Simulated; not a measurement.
# TlCrSe2: parallel and opposed starts

Wanted: the moments of TlCrSe2 and the energy of each order that was tried.

Main program and level: unnamed code; PBEsol with U = 3.5 eV on Cr d; plane-wave spin-polarised DFT, collinear, default PAW files, self-consistent single point.

In doubt: couplings from runs with rigid moments are approximate, which bears on exchange couplings and what follows from them.

## Step 1: Starting point

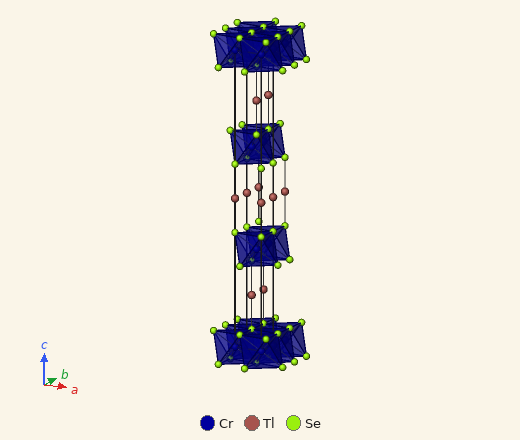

Start, viewed slightly off an axis; chromium blue, thallium brown, selenium green. 1×2×1 cells are drawn. This picture shows the conventional cell, with its axes. Some periodic images of atoms are drawn too.

As a file:

```cif
data_structure
_symmetry_space_group_name_H-M 'R-3m:H'
_symmetry_Int_Tables_number 166
_cell_length_a 3.5889
_cell_length_b 3.5889
_cell_length_c 27.6702
_cell_angle_alpha 90.000
_cell_angle_beta 90.000
_cell_angle_gamma 120.000
_cell_volume 308.66
loop_
_atom_site_label
_atom_site_type_symbol
_atom_site_symmetry_multiplicity
_atom_site_Wyckoff_symbol
_atom_site_fract_x
_atom_site_fract_y
_atom_site_fract_z
_atom_site_occupancy
Cr1 Cr 3 a 0.00000 0.00000 0.00000 1
Tl1 Tl 3 b 0.66667 0.33333 0.83333 1
Se1 Se 6 c 0.66667 0.33333 0.71797 1
```

## Step 2: Order 1, typed as ferro +

The first start has every moment pointing the same way.

input.yaml

```yaml
crystal:
  lattice:
    - [1.794473128, 1.0360395435, 9.223412]
    - [-1.794473128, 1.0360395435, 9.223412]
    - [0.0, -2.072079087, 9.223412]
  atoms:
    - { symbol: Cr, position: [0.0, 0.0, 0.0], spin: 3.0 }
    - { symbol: Tl, position: [0.5, 0.5, 0.5] }
    - { symbol: Se, position: [0.38463233, 0.38463233, 0.38463233] }
    - { symbol: Se, position: [0.61536767, 0.61536767, 0.61536767] }
magnetization:
  spin_polarized: true
kpoints:
  mp_grid: { grid: [10, 10, 10] }
hamiltonian:
  xc: pbesol
  hubbard: { sites: [{ species: Cr, l: d, u_eff: 3.5 }] }
scf:
  occupations: { method: fermi_dirac, width: 0.05 }
checkpoint:
  write: ground.run
  compress: false
  write_wavefunctions: false
  write_every: 100000
```

Launch:

```sh
$ dft run input.yaml --threads 2 --pin off --max-ram 5120MiB --backend cpu --events-out ev --progress --plain --runs-dir out
```

Numbers of over 12 decimals in the logs are rounded to 6 here.

The program printed:

```text
basis.fft_grid_basis auto: the FFT boxes are laid along the combinations [[1, 0, -1], [0, 1, -1], [0, 0, 1]] of the cell's own vectors, 3.589, 3.589 and 9.453 Å long. The dense box has 24×24×64 points. Along the cell's own vectors, as sized, it would have 64×64×64, 7.11 times as many. Of the 12 symmetry operations that the crystal satisfies within crystal.symmetry.tolerance (time reversal apart; of a slab, those that [...]
Cr: projections on atomic orbitals take those of the free atom [Ne] 3s2 3p6 3d5 4s1, of charge +0.00 (hamiltonian.pseudopotentials.projection_atoms); the dataset's partial waves leave at most 7.0e-7 of an orbital's norm unspanned inside its sphere
Tl: projections on atomic orbitals take those of the free atom [Xe 4f14] 5d10 6s2 6p1, of charge +0.00 (hamiltonian.pseudopotentials.projection_atoms); the dataset's partial waves leave at most 3.0e-5 of an orbital's norm unspanned inside its sphere
Se: projections on atomic orbitals take those of the free atom [Ar] 3d10 4s2 4p4, of charge +0.00 (hamiltonian.pseudopotentials.projection_atoms); the dataset's partial waves leave at most 2.3e-6 of an orbital's norm unspanned inside its sphere
Engine: dft, aarch64-unknown-linux-gnu
Pseudopotentials: kind: paw
Pseudopotential: Cr, paw, valence charge 14, recommended cutoff 420 eV (normal), Cr.paw
Pseudopotential: Tl, paw, valence charge 13, recommended cutoff 420 eV (normal), Tl.paw
Pseudopotential: Se, paw, valence charge 16, recommended cutoff 420 eV (normal), Se.paw
Functional definition: PBEsol
  exchange = pbesol_x
  correlation = pbesol_c
Crystal: 4 atoms, lattice volume = 102.886 Å³
Basis set: ecut = 420 eV, 1969 PW (Γ), FFT grids on a1−a3, a2−a3, a3
Bands: 38, of which v1, the nominal top of the filled ones, is band 30 counted from 1 (29 counted from 0)
Symmetry: 12 space group operations
Space group: R-3m (ITA 166), of the structure as read, at distance tolerance 4.7e-5 Å
Magnetic group: BNS 166.97 (UNI 1327), of the structure as read, at distance tolerance 4.7e-5 Å
k-points: 116 of 1000
Non-local potential: Cr, projectors of the file, l = 0: 3, l = 1: 2, l = 2: 3, l = 3: 1
Non-local potential: Tl, projectors of the file, l = 0: 2, l = 1: 2, l = 2: 2, l = 3: 1
Non-local potential: Se, projectors of the file, l = 0: 2, l = 1: 2, l = 2: 3, l = 3: 1
PAW form: soft (Blöchl's): semilocal exchange-correlation on the pseudo side does not see the compensation charge
PAW frozen core: Cr, regenerated for the run's functional, and the local potential with it (the file was generated under x = pbe(κ = 0.804, μ = 0.219515), c = pbe(β = 0.066725))
PAW frozen core: Tl, regenerated for the run's functional, and the local potential with it (the file was generated under x = pbe(κ = 0.804, μ = 0.219515), c = pbe(β = 0.066725))
PAW frozen core: Se, regenerated for the run's functional, and the local potential with it (the file was generated under x = pbe(κ = 0.804, μ = 0.219515), c = pbe(β = 0.066725))
PAW one-centre angular grid: Cr, 590 points (default); XC on 64 Gauss nodes
PAW one-centre angular grid: Tl, 590 points (default); XC on 64 Gauss nodes
PAW one-centre angular grid: Se, 590 points (default); XC on 64 Gauss nodes
Initial density: superposition of atomic densities (chi_scale 0.1, normalization cell, long waves kept whole (reshape's long-wave potential 1.00 eV rms))
Starting moments: Σ|m| = 3 μB on 1 of 4 sites
Initial wavefunctions: pseudopotential atomic-orbital guess
Functional: x = pbesol(κ = 0.804, μ = 0.123457), c = pbesol(β = 0.046)
SCF iter   1: F=—  HF=-25494.793647 eV  |F-HF|=—  |Δ(HF+E_count)|=         —  Δρ=3.96e-2 (↑3.96e-2 ↓2.64e-2)  dr2=2.51e1  dr2_m=2.44e-1  M=2.430 μB ∫|m|=3.705 μB  β_m=1.00  ethr=3.10e-3  ⟨swp⟩=6.2  Hψ=32003  notcnv=0  defer=2
preconditioner: auto → Kerker (q_TF=auto, 2.487 Å⁻¹)  [metal: Δε(μ)=0.002 eV  Ē_g=11.556 eV  σ=0.050 eV  W_gap=0.01  n_scr=30 (ndim 8)  ℏωp=20.4 eV  f_vac=0.050  D(μ)=3.39/eV (n_scr^D=30)]
spin=Collinear: Kerker preconditioning applied to the charge; magnetization (m = ρ↑ − ρ↓) channel mixes plain (no charge-response kernel on spin).
SCF iter   2: F=—  HF=-25493.950807 eV  |F-HF|=—  |Δ(HF+E_count)|=   8.43e-1  Δρ=2.30e-2 (↑2.30e-2 ↓2.06e-2)  dr2=1.27e1  dr2_m=8.87e-2  M=2.481 μB ∫|m|=4.232 μB  β_m=1.00  ethr=3.10e-3  ⟨swp⟩=2.4  Hψ=14875  notcnv=0  defer=406
SCF iter   3: F=—  HF=-25492.566789 eV  |F-HF|=—  |Δ(HF+E_count)|=    1.38e0  Δρ=1.02e-2 (↑1.02e-2 ↓8.97e-3)  dr2=2.62e0  dr2_m=3.41e-3  M=2.465 μB ∫|m|=4.295 μB  β_m=0.30  ethr=3.10e-3  ⟨swp⟩=2.6  Hψ=14238  notcnv=0  defer=430
SCF iter   4: F=—  HF=-25492.431440 eV  |F-HF|=—  |Δ(HF+E_count)|=   1.35e-1  Δρ=8.26e-3 (↑8.26e-3 ↓7.39e-3)  dr2=1.95e-1  dr2_m=1.34e-2  M=2.682 μB ∫|m|=4.315 μB  β_m=1.00  ethr=3.10e-3  ⟨swp⟩=2.1  Hψ=12062  notcnv=0  defer=474
SCF iter   5: F=—  HF=-25492.444722 eV  |F-HF|=—  |Δ(HF+E_count)|=   1.33e-2  Δρ=2.68e-3 (↑2.68e-3 ↓2.52e-3)  dr2=1.95e-1  dr2_m=1.33e-4  M=2.667 μB ∫|m|=4.337 μB  β_m=1.00  ethr=3.30e-4  ⟨swp⟩=2.1  Hψ=17944  notcnv=0  defer=466
SCF iter   6: F=—  HF=-25492.455918 eV  |F-HF|=—  |Δ(HF+E_count)|=   1.12e-2  Δρ=1.57e-3 (↑1.50e-3 ↓1.57e-3)  dr2=7.17e-3  dr2_m=3.18e-4  M=2.714 μB ∫|m|=4.302 μB  β_m=1.00  ethr=3.30e-4  ⟨swp⟩=2.1  Hψ=10628  notcnv=0  defer=466
SCF iter   7: F=—  HF=-25492.468006 eV  |F-HF|=—  |Δ(HF+E_count)|=   1.21e-2  Δρ=1.13e-3 (↑1.02e-3 ↓1.13e-3)  dr2=2.92e-3  dr2_m=8.62e-5  M=2.724 μB ∫|m|=4.277 μB  β_m=0.30  ethr=1.22e-5  ⟨swp⟩=2.0  Hψ=17811  notcnv=0  defer=465
SCF iter   8: F=—  HF=-25492.483914 eV  |F-HF|=—  |Δ(HF+E_count)|=   1.59e-2  Δρ=6.95e-4 (↑6.33e-4 ↓6.95e-4)  dr2=2.79e-3  dr2_m=1.45e-4  M=2.717 μB ∫|m|=4.265 μB  β_m=0.30  ethr=4.94e-6  ⟨swp⟩=2.0  Hψ=16443  notcnv=0  defer=465
Mixer restart at iter 8: flushing history
spin-set hold released at iteration 8 (site moments contracting): the magnetisation degrees of freedom join the quasi-Newton model from the next iteration; the mixer history was flushed
SCF iter   9: F=—  HF=-25492.487850 eV  |F-HF|=—  |Δ(HF+E_count)|=   3.94e-3  Δρ=9.38e-4 (↑9.38e-4 ↓5.63e-4)  dr2=3.20e-3  dr2_m=3.14e-4  M=2.718 μB ∫|m|=4.249 μB  β_m=0.57  ethr=4.73e-6  ⟨swp⟩=2.0  Hψ=11371  notcnv=0  defer=465
[...]
SCF iter  12: F=—  HF=-25492.496024 eV  |F-HF|=—  |Δ(HF+E_count)|=   7.34e-5  Δρ=2.34e-4 (↑2.01e-4 ↓2.34e-4)  dr2=1.03e-5  dr2_m=4.18e-5  M=2.732 μB ∫|m|=4.178 μB  β_m=0.83  ethr=6.65e-7  ⟨swp⟩=2.0  Hψ=12628  notcnv=0  defer=465
SCF iter  13: F=—  HF=-25492.496112 eV  |F-HF|=—  |Δ(HF+E_count)|=   8.73e-5  Δρ=5.99e-5 (↑3.29e-5 ↓5.99e-5)  dr2=3.52e-6  dr2_m=1.85e-6  M=2.732 μB ∫|m|=4.166 μB  β_m=0.91  ethr=1.75e-8  ⟨swp⟩=2.2  Hψ=15398  notcnv=0  defer=465
SCF iter  14: F=—  HF=-25492.496115 eV  |F-HF|=—  |Δ(HF+E_count)|=   3.00e-6  Δρ=4.11e-5 (↑4.11e-5 ↓9.18e-6)  dr2=2.47e-6  dr2_m=2.67e-7  M=2.732 μB ∫|m|=4.163 μB  β_m=0.96  ethr=5.97e-9  ⟨swp⟩=2.4  Hψ=13427  notcnv=0  defer=465
iter 15 met the thresholds in force, and the SCF goes on: an eigenvalue changes by 1.00 meV, over its tolerance of 0.50 meV (output.eigenvalues, Limitations)
SCF iter  15: F=-25492.496114 eV  HF=-25492.496115 eV  |F-HF|=5.93e-8  |Δ(HF+E_count)|=   1.85e-7  Δρ=2.77e-6 (↑2.77e-6 ↓1.81e-6)  dr2=5.57e-8  dr2_m=1.02e-9  M=2.733 μB ∫|m|=4.163 μB  β_m=0.91  ethr=1.69e-10  ⟨swp⟩=2.0  Hψ=23596  notcnv=0
iter 16 met the thresholds in force, and the SCF goes on: an eigenvalue changes by 1.40 meV, over its tolerance of 0.50 meV (output.eigenvalues, Limitations)
SCF iter  16: F=-25492.496115 eV  HF=-25492.496115 eV  |F-HF|=4.66e-8  |Δ(HF+E_count)|=   6.31e-9  Δρ=3.16e-6 (↑3.16e-6 ↓1.47e-6)  dr2=5.04e-8  dr2_m=8.93e-10  M=2.733 μB ∫|m|=4.163 μB  β_m=1.00  ethr=9.45e-11  ⟨swp⟩=1.5  Hψ=24287  notcnv=0
Mixer restart at iter 16: flushing history
SCF iter  17: F=-25492.496112 eV  HF=-25492.496115 eV  |F-HF|=2.85e-6  |Δ(HF+E_count)|=   3.16e-7  Δρ=2.33e-5 (↑2.33e-5 ↓8.19e-6)  dr2=2.96e-6  dr2_m=5.90e-8  M=2.732 μB ∫|m|=4.163 μB  β_m=1.00  ethr=8.54e-11  ⟨swp⟩=2.4  Hψ=15404  notcnv=0  defer=469  κ⁻¹=1.0e0(r=1)
SCF iter  18: F=-25492.496115 eV  HF=-25492.496115 eV  |F-HF|=2.85e-9  |Δ(HF+E_count)|=   3.21e-7  Δρ=8.60e-7 (↑8.60e-7 ↓3.80e-7)  dr2=2.95e-9  dr2_m=7.96e-11  M=2.732 μB ∫|m|=4.163 μB  ethr=8.54e-11  ⟨swp⟩=1.0  Hψ=25047  notcnv=0
SCF 1 converged in 18 iterations: F = -25492.496115 eV  dr2 = 2.95e-9
  greatest PAW one-centre occupation: 1.000 electrons in one spin orbital (limit 2), on the Cr atom at site 0 (counted from 0), in its partial waves of l = 0
SCF converged after 18 iterations
an eigenvalue changed by more than its tolerance at an iteration that met the thresholds in force, so the SCF went on 2 times, its first undamped step at iteration 16: the last check found none over its tolerance
Magnetization: 2.7325 μB (30.8662 up, 28.1338 down)
Absolute magnetization: 4.1300 μB (∫|ρ↑−ρ↓|, with the PAW one-centre terms)
Spin contamination: 0.4465 ħ² per cell (⟨S²⟩ above its minimum at these occupations)
Per-site moments (μB) at R_I (Å): [(3.068823, 1.036054), (-0.00483726, 1.316803), (-0.241471, 1.036054), (-0.241471, 1.036054)]
Free energy (F): -25492.496115 eV
Harris-Foulkes:  -25492.496115 eV  (|F-HF|=2.85e-9)
Internal energy: -25492.485505 eV  (E = F + TS)
E sigma→0 (E₀):  -25492.490810 eV
Entropy (-TS):   -0.010609 eV (-2.652 meV/atom)
Fermi energy:    7.986876 eV
--- Per-component energies (eV) ---
  E_band       = -1066.767013
  E_kinetic    = 911.044890
  E_local      = -9923.170426  (includes V_loc(G=0)·N_el)
  E_nonlocal   = -781.591102
  E_hartree    = 4662.240075
  E_xc         = -572.107898
  E_vxc        = -513.225027  (∫ρ·V_xc dr)
  E_hubbard    = 1.912198  (on-site DFT+U / exact-exchange correction)
  E_vhub       = -4.588771  (the Hubbard potential's part of the band-sum identity)
  E_paw        = -14922.820204  (= ΣΔE_a)
  E_vpaw       = -79.713999  (= ΣTr[D̂ρ^β])
  E_aug_tail   = -0.000794  (compensation charges beyond the density's cutoff)
  E_ewald      = -4870.207410
  E_core_change = 2.215165  (= ΣΔE_core)
  E_smearing   = -0.010609  (= −TS)
  E_closure    = -0.000000  (closes the sum)
  Σ components = -25492.496115   (vs F -25492.496115, Δ=0.00e0)
Occupation matrices written to <dir>
```

Elapsed: 49 s, on 2 threads of Arm Neoverse V1, shared host; peak memory 0.98 GiB; 95 s of CPU time.

The column dr2 measures how far the density is from self-consistency, as an energy; F and HF (Harris–Foulkes) agree once it is small.

Site moment by atom:

| atom | site moment (μB) |
| --- | --- |
| Cr1 | 3.07 |
| Tl2 | 0.00 |
| Se3 | -0.24 |
| Se4 | -0.24 |

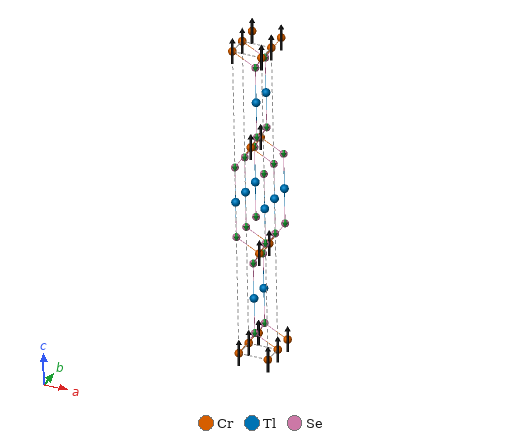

Site moment as arrows, the longest 3.07 μB. Up and down stand for the sign. Arrows give size and sign along the axis of quantisation, drawn up and down the page. Each arrow also spans its atom, so small moments look longer than they are. The two directions have two colours. Bonds to atoms that aren't drawn are left out. 1×2×1 conventional cells are drawn. Some periodic images of atoms are drawn too.

The run ends ferromagnetic, with moments up to 3.07 μB.

## Step 3: Start 2: antiferro q=(0,0,1/2) +−

Wavevectors q are in fractions of the reciprocal vectors of the first cell as typed.

Opposed moments come next; the k mesh has the same density, so that energies compare.

To compare like with like, the orbital state of the lowest run so far is carried over.

The cell is doubled to 8 atoms to hold this order.

input.yaml

```yaml
crystal:
  lattice:
    - [1.794473128, 1.0360395435, 9.223412]
    - [-1.794473128, 1.0360395435, 9.223412]
    - [0.0, -4.144158174, 18.446824]
  atoms:
    - { symbol: Cr, position: [0.0, 0.0, 0.0], spin: 3.0 }
    - { symbol: Cr, position: [0.0, 0.0, 0.5], spin: -3.0 }
    - { symbol: Tl, position: [0.5, 0.5, 0.25] }
    - { symbol: Tl, position: [0.5, 0.5, 0.75] }
    - { symbol: Se, position: [0.38463233, 0.38463233, 0.192316165] }
    - { symbol: Se, position: [0.38463233, 0.38463233, 0.692316165] }
    - { symbol: Se, position: [0.61536767, 0.61536767, 0.307683835] }
    - { symbol: Se, position: [0.61536767, 0.61536767, 0.807683835] }
magnetization:
  spin_polarized: true
kpoints:
  mp_grid: { grid: [10, 10, 5] }
hamiltonian:
  xc: pbesol
  hubbard:
    occupation_matrices:
      a0_more:
        matrix:
          - [0.9822, 0.0, 0.0, 0.0, 0.0]
          - [0.0, 0.7084, 0.0, 0.0, -0.1798]
          - [0.0, 0.0, 0.7084, -0.1798, 0.0]
          - [0.0, 0.0, -0.1798, 0.8593, 0.0]
          - [0.0, -0.1798, 0.0, 0.0, 0.8593]
      a0_less:
        matrix:
          - [0.0564, 0.0, 0.0, 0.0, 0.0]
          - [0.0, 0.1922, 0.0, 0.0, 0.0897]
          - [0.0, 0.0, 0.1922, 0.0897, 0.0]
          - [0.0, 0.0, 0.0897, 0.1246, 0.0]
          - [0.0, 0.0897, 0.0, 0.0, 0.1246]
    sites:
      - { site: 0, l: d, u_eff: 3.5, starting_ns: [{ spin: up, occupation_matrix: a0_more }, { spin: down, occupation_matrix: a0_less }] }
      - { site: 1, l: d, u_eff: 3.5, starting_ns: [{ spin: up, occupation_matrix: a0_less }, { spin: down, occupation_matrix: a0_more }] }
scf:
  occupations: { method: fermi_dirac, width: 0.05 }
  lower_state_search: "off"
checkpoint:
  write: ground.run
  compress: false
  write_wavefunctions: false
  write_every: 100000
output:
  write_density: true
  write_potential: true
  elf: true
  volumetric_format: npy
```

The program printed:

```text
[...]
Crystal: 8 atoms, lattice volume = 205.772 Å³
Basis set: ecut = 420 eV, 3987 PW (Γ)
Bands: 75, of which v1, the nominal top of the filled ones, is band 59 counted from 1 (58 counted from 0)
Symmetry: 4 space group operations
[...]
k-points: 141 of 500
[...]
Starting moments: Σ|m| = 6 μB on 2 of 8 sites
Starting magnetic order: antiferromagnet; a translation exchanges its spin sublattices: spin-degenerate at every k-point
[...]
SCF iter   1: F=—  HF=-50990.122402 eV  |F-HF|=—  |Δ(HF+E_count)|=         —  Δρ=3.34e-2 (↑3.34e-2 ↓3.34e-2)  dr2=4.99e1  dr2_m=4.50e-1  M=0.000 μB ∫|m|=6.768 μB  β_m=1.00  ethr=3.10e-3  ⟨swp⟩=5.4  Hψ=34680  notcnv=0  defer=229
[...]
SCF iter  18: F=-50984.844966 eV  HF=-50984.844966 eV  |F-HF|=1.44e-8  |Δ(HF+E_count)|=   6.70e-8  Δρ=4.50e-7 (↑4.50e-7 ↓4.50e-7)  dr2=1.42e-8  dr2_m=1.76e-11  M=0.000 μB ∫|m|=7.436 μB  ethr=1.21e-11  ⟨swp⟩=1.0  Hψ=29033  notcnv=0
SCF 1 converged in 18 iterations: F = -50984.844966 eV  dr2 = 1.42e-8
[...]
SCF converged after 18 iterations
[...]
Magnetization: 0.0000 μB (59.0000 up, 59.0000 down)
Absolute magnetization: 7.4360 μB (∫|ρ↑−ρ↓|, with the PAW one-centre terms)
[...]
Per-site moments (μB) at R_I (Å): [(2.998063, 1.036054), (-2.998063, 1.036054), (-8.751705910649828e-17, 1.316803), (-4.3927221241924523e-16, 1.316803), (-0.045431, 1.036054), (0.045431, 1.036054), (0.045431, 1.036054), (-0.045431, 1.036054)]
Free energy (F): -50984.844966 eV
[...]
Internal energy: -50984.818435 eV  (E = F + TS)
E sigma→0 (E₀):  -50984.831700 eV
Entropy (-TS):   -0.026531 eV (-3.316 meV/atom)
Fermi energy:    8.002800 eV
[...]
--- Specified on-site occupations, and those of the state reported ---
  electrons in the specified blocks: 9.6152 specified, 9.6045 found
  site 0 (l=d) ↑: largest change of an orbital's occupation 0.0406; electrons 4.1176 specified, 4.0763 found; spectral distance 0.0395
  site 1 (l=d) ↓: largest change of an orbital's occupation 0.0406; electrons 4.1176 specified, 4.0763 found; spectral distance 0.0395
[...]
--- Band table (eV; the first three rows and the last of 282) ---
  k-point 0 ↑: bands = [... 55 lower, 6.8549, 7.0806, 7.1481, 8.6043, 8.6044, 10.0997, 10.2297, 11.0660, ... 12 higher]
  k-point 1 ↑: bands = [... 55 lower, 6.8986, 7.2547, 8.0279, 8.0643, 8.4426, 9.7510, 10.3274, 10.9704, ... 12 higher]
  k-point 2 ↑: bands = [... 55 lower, 6.8745, 7.5271, 7.5459, 8.1159, 9.1277, 9.9667, 10.4727, 10.6965, ... 12 higher]
  k-point 140 ↓: bands = [... 55 lower, 7.2951, 7.5501, 7.8334, 8.1180, 9.6670, 10.0926, 10.4853, 10.4875, ... 12 higher]
Occupation matrices written to <dir>
```

Run time: 3 min. Hardware: 2 threads; peak memory 3.3 GiB; 5.6 min of CPU time.

Site moment by atom:

| atom | site moment (μB) |
| --- | --- |
| Cr1 | 3.00 |
| Cr2 | -3.00 |
| Tl3 | 0.00 |
| Tl4 | 0.00 |
| Se5 | -0.05 |
| Se6 | 0.05 |
| Se7 | 0.05 |
| Se8 | -0.05 |

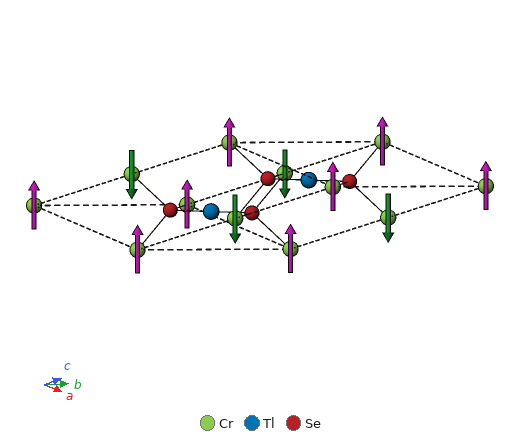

Site moment as arrows, the longest 3.00 μB. Up and down stand for the sign. Arrows give size and sign along the axis of quantisation, drawn up and down the page. The two directions have two colours. Bonds to atoms that aren't drawn are left out. Some periodic images of atoms are drawn too.

The run ends antiferromagnetic, with moments up to 3.00 μB, 18.4 meV an atom above the first run in free energy.

## Step 4: Ranking

Lowest of the starts tried; no proof of the ground state. Ranking, by row:

| typed order | final state | order kept | energy over the lowest (meV an atom) | energy (meV a magnetic atom) | largest moment (μB) | net moment (μB a cell) | atoms |
| --- | --- | --- | --- | --- | --- | --- | --- |
| ferro + | ferromagnetic | yes | 0 | 0 | 3.069 | 2.732 | 4 |
| antiferro q=(0,0,1/2) +- | antiferromagnetic | yes | 18.41 | 73.63 | 2.998 | 0 | 8 |

## Step 5: Summary of results

| Property | Result |
| --- | --- |
| lowest state found | ferromagnetic (typed ferro +) |
| largest site moment in that state | 3.07 μB |
| net moment a cell in that state | 2.73 μB |
| next state | antiferromagnetic, 73.6 meV a magnetic atom higher |

Of the runs that finished, the ferromagnetic state from the start «ferro +» lies lowest, with moments up to 3.07 μB, 74 meV a magnetic atom below the next, an antiferromagnetic state. The moments on Cr change by no more than 3 % between the orders, so they keep their size. A coupling run on the lowest state with moments reads a negative rotation (-0.40 meV a cell at q = (-0.50, -0.50, -0.50) of its cell, a point of a coarse mesh), so another order, collinear or not, may lie lower; for orders in the ranking the self-consistent energies outweigh this reading.

**Limits.** Only free energies at a smearing of 0.05 eV are compared; with states at the Fermi level the differences shift at zero width. Only 2 distinct end states were reached, which is no proof of the ground state: further patterns and wavevectors are not in the ranking. The cell is a computed entry of a database, at its computed volume; whether it is the phase that this substance takes at low temperature was not checked, so the results belong to this structure alone. This state has no gap, for one spin at least. Whether the real crystal is a metal was not checked: correlation or a distortion that this level or cell lacks can open a gap in such compounds, and a U can create order in a metal.

[Logs and program files are shortened in this print: banners, set-up blocks, solver, clock and traceback lines can be left out without a mark of their own.]

[Logs are printed without paths, hosts, clocks, repeated set-up lines and the standing remarks that a program may print on its own settings, such as how far it seeks lower states.]

[Hosts, paths, dates, database ids (printed as entryN), source tags and the programs' standing remarks are cut or masked in the printed files.]

[Where a cell is said to come from a database of computed structures, the database is the Materials Project.]
